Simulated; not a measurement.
Single-point calculation, with input and output: Al

- system: Al (slab, 12 atoms in the cell)
- method: DFT PBEsol, scalar-relativistic, plane waves, PAW, PAW set soft_1, no spin polarisation

The structure derives from an entry of the Crystallography Open Database.

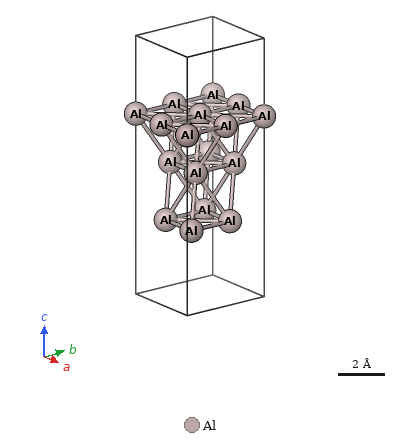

Fig. 1: The structure (ball-and-stick view of the cell of the calculation, with the vacuum cut short, seen slightly off an axis). An atom can appear more than once, as a periodic image. Near neighbours in the periodic cell (some may lie outside the picture): Al has 9 Al at 2.81 to 2.84 Å; Al has 12 Al at 2.81 to 2.84 Å.

## Summary

- outcome: converged
- electrons treated: 36
- free energy: −6291.2956 eV
- work function, top face: 3.94 eV
- work function, bottom face: 3.94 eV
- Fermi energy: 0.277 eV
- gap on the k-point mesh: none (metallic)
- work function (upper face): 3.94 eV
- largest force (length of the vector): 0.004 eV/Å
- hardware: 1 thread of Intel Xeon (Granite Rapids), 32 GiB of memory available, shared host
- wall time: 9.2 s
- peak memory: 0.59 GiB

## Remarks

The program warns: the PAW datasets were made with another functional.

## Input
```yaml
crystal:
  lattice:
    - [5.678150665, 0.0, 0.0]
    - [-2.8390753325, 4.9174227224, 0.0]
    - [0.0, 0.0, 20.0699390501]
  atoms:
    - { symbol: Al, position: [0.3333333333, 0.1666666667, 0.1993030467] }
    - { symbol: Al, position: [0.3333333333, 0.6666666667, 0.1993030467] }
    - { symbol: Al, position: [0.8333333333, 0.1666666667, 0.1993030467] }
    - { symbol: Al, position: [0.8333333333, 0.6666666667, 0.1993030467] }
    - { symbol: Al, position: [0.1666666667, 0.3333333333, 0.3131698057] }
    - { symbol: Al, position: [0.1666666667, 0.8333333333, 0.3131698057] }
    - { symbol: Al, position: [0.6666666667, 0.3333333333, 0.3131698057] }
    - { symbol: Al, position: [0.6666666667, 0.8333333333, 0.3131698057] }
    - { symbol: Al, position: [0.0, 0.0, 0.4270037407] }
    - { symbol: Al, position: [0.0, 0.5, 0.4270037407] }
    - { symbol: Al, position: [0.5, 0.0, 0.4270037407] }
    - { symbol: Al, position: [0.5, 0.5, 0.4270037407] }
basis:
  ecutwfc: 420
kpoints:
  mp_grid: { grid: [6, 6, 1] }
hamiltonian:
  xc: pbesol
  pseudopotentials: { kind: paw, paw: { folder: soft_1 } }
scf:
  occupations: { method: gaussian, width: 0.1 }
output:
  forces: true
  eigenvalues: true
efield:
  axis: 3
  dipole_correction: true
  ramp_width: 0.04
```

Launched with:
```bash
dft run input.yaml --threads 1 --pin off --max-ram 3072MiB --backend cpu --events-out ev --progress --plain --runs-dir out
```

## The program's output
```
Warning: [file] the record states the generating functional pbe (its physics header spells it `PBE`), which answers neither for hamiltonian.xc's functional nor for the pbesol family's — results may be inconsistent (PPs are generated against a specific XC)
Engine: dft, x86_64-unknown-linux-gnu
Pseudopotentials: kind: paw
Pseudopotential: Al, paw, valence charge 3, recommended cutoff 420 eV (normal), [file]
Functional definition: PBEsol
  exchange = pbesol_x
  correlation = pbesol_c
Crystal: 12 atoms, lattice volume = 560.390 Å³
Basis set: ecut = 420 eV, 10999 PW (Γ), exchange–correlation on 80×80×270 points (8 copies of the dense FFT grid, shifted against one another)
Bands: 30, of which v1, the nominal top of the filled ones, is band 18 counted from 1 (17 counted from 0)
Symmetry: 24 space group operations
Space group: P3m1 (ITA 156), of the structure as read, at distance tolerance 8.2e-5 Å
k-points: 7 of 36 (time reversal used)
Non-local potential: Al, projectors of the file, l = 0: 2, l = 1: 2, l = 2: 1
PAW form: soft (Blöchl's): semilocal exchange-correlation on the pseudo side does not see the compensation charge
PAW frozen core: Al, regenerated for the run's functional, and the local potential with it (the file was generated under x = pbe(κ = 0.804, μ = 0.2195149727645171), c = pbe(β = 0.06672455060314922))
PAW one-centre angular grid: Al, 110 points (default); XC on 64 Gauss nodes
Initial density: superposition of atomic densities (neutral atoms: chi_scale 0, normalization atom)
Initial wavefunctions: pseudopotential atomic-orbital guess
Functional: x = pbesol(κ = 0.804, μ = 0.12345679012345678), c = pbesol(β = 0.046)
SCF iter   1: F=—  HF=-6293.940445 eV  |F-HF|=—  |Δ(HF+E_count)|=         —  Δρ=1.84e-2  dr2=1.37e1  ethr=3.10e-3  p=0.000 e·Å  D=6.03e-9 V/Å  ΔV_dip=-0.00 eV  dr2_dipole=3.64e-6  V_vac-E_F(+/−)=6.56/6.56 eV  ⟨swp⟩=9.0  Hψ=1383  notcnv=0
efield: sawtooth ramp at fractional position 0.7932 (placed from the atoms, in the widest stretch of the axis that holds none; the zero of the levels goes with the place), width 0.0400; the density the first Hamiltonian is built on has a dipole p = 0.000 e·Å; the dipole correction subtracts the counter field D = 6.03e-9 V/Å, which shifts the + side's vacuum level by -0.00 eV against the − side's; the planar-averaged density in the ramp window peaks in size at 5.6e-9 e/Å³
preconditioner: auto → LDOS  [metal: Δε(μ)=0.062 eV  Ē_g=6.449 eV  σ=0.100 eV  W_gap=0.33  n_scr=52 (ndim 8)  ℏωp=9.4 eV  f_vac=0.494  D(μ)=6.52/eV (n_scr^D=38)  β→1.0]
SCF iter   2: F=—  HF=-6291.582077 eV  |F-HF|=—  |Δ(HF+E_count)|=    2.36e0  Δρ=9.92e-3  dr2=2.39e0  ethr=3.10e-3  p=-0.001 e·Å  D=-4.46e-4 V/Å  ΔV_dip=0.01 eV  dr2_dipole=4.40e-5  V_vac-E_F(+/−)=3.36/3.35 eV  ⟨swp⟩=4.0  Hψ=546  notcnv=0  defer=27
SCF iter   3: F=—  HF=-6291.313582 eV  |F-HF|=—  |Δ(HF+E_count)|=   2.68e-1  Δρ=1.79e-3  dr2=1.37e-1  ethr=3.10e-3  p=-0.000 e·Å  D=-6.56e-5 V/Å  ΔV_dip=0.00 eV  dr2_dipole=1.97e-5  V_vac-E_F(+/−)=4.18/4.18 eV  ⟨swp⟩=4.0  Hψ=477  notcnv=0  defer=29
SCF iter   4: F=—  HF=-6291.295725 eV  |F-HF|=—  |Δ(HF+E_count)|=   1.79e-2  Δρ=2.61e-4  dr2=9.87e-4  ethr=3.80e-4  p=-0.000 e·Å  D=-8.73e-5 V/Å  ΔV_dip=0.00 eV  dr2_dipole=6.09e-11  V_vac-E_F(+/−)=3.96/3.96 eV  ⟨swp⟩=1.9  Hψ=243  notcnv=0  defer=29
SCF iter   5: F=—  HF=-6291.295581 eV  |F-HF|=—  |Δ(HF+E_count)|=   1.44e-4  Δρ=5.32e-5  dr2=6.32e-5  ethr=2.74e-6  p=0.000 e·Å  D=3.89e-5 V/Å  ΔV_dip=-0.00 eV  dr2_dipole=7.00e-6  V_vac-E_F(+/−)=3.94/3.94 eV  ⟨swp⟩=3.0  Hψ=348  notcnv=0  defer=29
SCF iter   6: F=—  HF=-6291.295618 eV  |F-HF|=—  |Δ(HF+E_count)|=   3.72e-5  Δρ=1.93e-5  dr2=5.39e-6  ethr=1.76e-7  p=-0.000 e·Å  D=-1.15e-5 V/Å  ΔV_dip=0.00 eV  dr2_dipole=4.24e-8  V_vac-E_F(+/−)=3.94/3.94 eV  ⟨swp⟩=3.0  Hψ=347  notcnv=0  defer=29
SCF iter   7: F=—  HF=-6291.295620 eV  |F-HF|=—  |Δ(HF+E_count)|=   1.68e-6  Δρ=4.38e-6  dr2=3.45e-7  ethr=1.50e-8  p=-0.000 e·Å  D=-8.16e-6 V/Å  ΔV_dip=0.00 eV  dr2_dipole=6.26e-9  V_vac-E_F(+/−)=3.94/3.94 eV  ⟨swp⟩=3.0  Hψ=311  notcnv=0  defer=29
SCF iter   8: F=-6291.295620 eV  HF=-6291.295620 eV  |F-HF|=7.69e-9  |Δ(HF+E_count)|=   1.66e-7  Δρ=6.58e-7  dr2=6.83e-9  ethr=2.78e-10  p=-0.000 e·Å  D=-1.04e-5 V/Å  ΔV_dip=0.00 eV  dr2_dipole=2.56e-10  V_vac-E_F(+/−)=3.94/3.94 eV  ⟨swp⟩=18.4  Hψ=1429  notcnv=0
the search or the solves at the SCF's close seem to have found levels that the self-consistency loop had missed (the run counts 1). By its estimate they hold under 1e-12 electrons; where the run keeps them, the occupations were computed again with them
SCF 1 converged in 8 iterations: F = -6291.295620 eV  dr2 = 6.83e-9
  greatest PAW one-centre occupation: 0.465 electrons in one spin orbital (limit 2), on the Al atom at site 11 (counted from 0), in its partial waves of l = 0
```

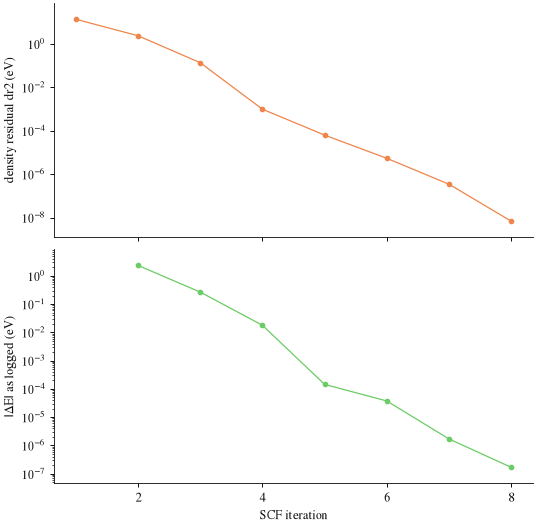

Fig. 2: Convergence of the self-consistent field: density residual dr2 and size of the energy change against the SCF iteration. The residual falls at every step.

```
SCF converged after 8 iterations
Free energy (F): -6291.295620 eV
Harris-Foulkes:  -6291.295620 eV  (|F-HF|=7.69e-9)
Internal energy: -6291.266390 eV  (E = F + TS)
E sigma→0 (E₀):  -6291.281005 eV
Entropy (-TS):   -0.029230 eV (-2.436 meV/atom)
Fermi energy:    0.277272 eV
Dipole field:    D = 0.000002 V/Å  (p = 0.000007 e·Å, saw-weighted, corrected)
Work function:   Φ+ = 3.9362 eV   Φ− = 3.9363 eV
Levels:          The Fermi level and band energies are counted from a zero that moves with the ramp; work functions are not
--- Per-component energies (eV) ---
  E_band       = -139.536490
  E_kinetic    = 261.228601
  E_local      = -6026.692133  (includes V_loc(G=0)·N_el)
  E_nonlocal   = 122.791681
  E_hartree    = 2943.960677
  E_xc         = -442.149394
  E_vxc        = -343.231434  (∫ρ·V_xc dr)
  E_paw        = -5480.642348  (= ΣΔE_a)
  E_vpaw       = -41.551533  (= ΣTr[D̂ρ^β])
  E_aug_tail   = -0.000037  (compensation charges beyond the density's cutoff)
  E_efield     = 0.000000  (sawtooth field / dipole correction)
  E_vefield    = -0.000000  (∫n·V_field dr)
  E_ewald      = 2330.006893
  E_core_change = 0.229669  (= ΣΔE_core)
  E_smearing   = -0.029230  (= −TS)
  E_closure    = 0.000000  (closes the sum)
  Σ components = -6291.295620   (vs F -6291.295620, Δ=0.00e0)
--- Forces (eV/Å), atoms counted from 1 ---
  atom   1  Al    -0.00000000     0.00000000     0.00436593
  atom   2  Al    -0.00000000     0.00000000     0.00436593
  atom   3  Al    -0.00000000     0.00000000     0.00436593
  atom   4  Al     0.00000000     0.00000000     0.00436593
  atom   5  Al    -0.00000000     0.00000000    -0.00201263
  atom   6  Al    -0.00000000     0.00000000    -0.00201263
  atom   7  Al    -0.00000000     0.00000000    -0.00201263
  atom   8  Al    -0.00000000     0.00000000    -0.00201263
  atom   9  Al    -0.00000000    -0.00000000    -0.00236010
  atom  10  Al    -0.00000000    -0.00000000    -0.00236010
  atom  11  Al    -0.00000000    -0.00000000    -0.00236010
  atom  12  Al    -0.00000000    -0.00000000    -0.00236010
  max |Σ_I F_I| component: 2.72e-5 eV/Å
--- Band table (eV; the first three rows and the last of 7) ---
  k-point 0: bands = ["-10.4288", "-8.6952", "-5.9509", "-4.5004", "-4.5004", "-4.5004", "-4.4504", "-4.4504", "-4.4504", "-3.0676", "-3.0676", "-3.0676", "-2.8509", "-2.4969", "-2.4969", "-2.4969", "-0.1025", "-0.1025", "-0.1025", "0.1281", "0.1281", "0.1281", "0.7318", "2.8648", "2.8648", "2.8648", "2.9113", "2.9113", "2.9113", "3.2677"]
  k-point 1: bands = ["-10.2596", "-8.5274", "-6.2625", "-5.7835", "-5.2832", "-5.2832", "-4.5733", "-3.6241", "-3.6241", "-3.3625", "-3.3625", "-2.6916", "-2.5202", "-1.7238", "-1.6805", "-1.6805", "-0.7147", "-0.7147", "-0.5757", "0.8904", "1.0743", "1.0743", "1.1361", "2.0666", "2.1172", "2.1172", "3.4305", "3.9125", "3.9125", "4.2098"]
  k-point 2: bands = ["-9.7534", "-8.0252", "-7.7471", "-6.0371", "-5.7713", "-5.7713", "-5.2833", "-4.0892", "-4.0892", "-3.3258", "-2.2144", "-2.0504", "-2.0504", "-1.2594", "-1.2594", "-0.4066", "-0.1200", "-0.1200", "0.1576", "1.3566", "1.4564", "1.4564", "1.7123", "1.9399", "1.9399", "2.6780", "2.6780", "3.4134", "3.7545", "3.7545"]
  k-point 6: bands = ["-8.4125", "-8.4125", "-8.4125", "-6.6959", "-6.6959", "-6.6959", "-3.9668", "-3.9668", "-3.9668", "-2.5895", "-2.5893", "-2.4964", "-1.4335", "-0.9503", "-0.9503", "-0.9503", "-0.6147", "-0.6144", "1.9663", "1.9665", "2.3396", "2.3396", "2.3396", "2.3425", "3.0806", "3.0806", "3.0806", "3.6384", "3.6384", "3.6384"]
```

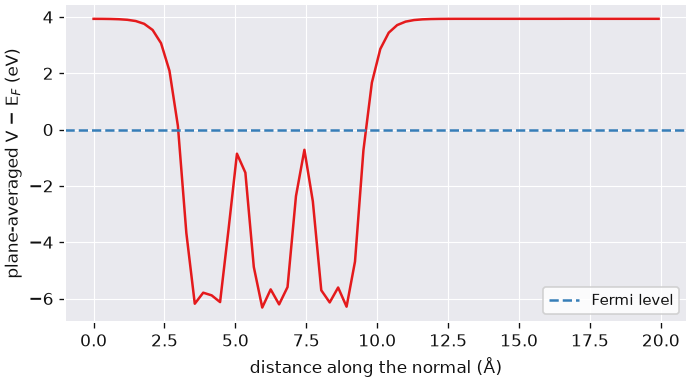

Fig. 3: Plane average of the electrostatic potential energy of an electron across the cell, from the Fermi level. The vacuum level lies 3.94 eV above the Fermi level.

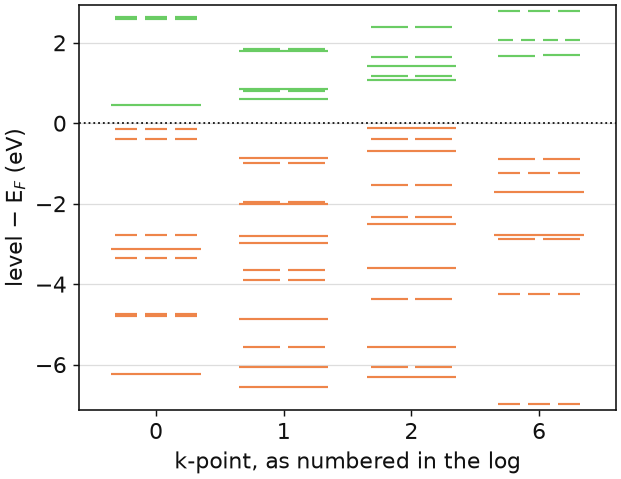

Fig. 4: Kohn–Sham levels near the Fermi level (dotted) at the few k-points that the log prints; levels within 0.02 eV of each other stand side by side. The system is metallic on the full mesh.
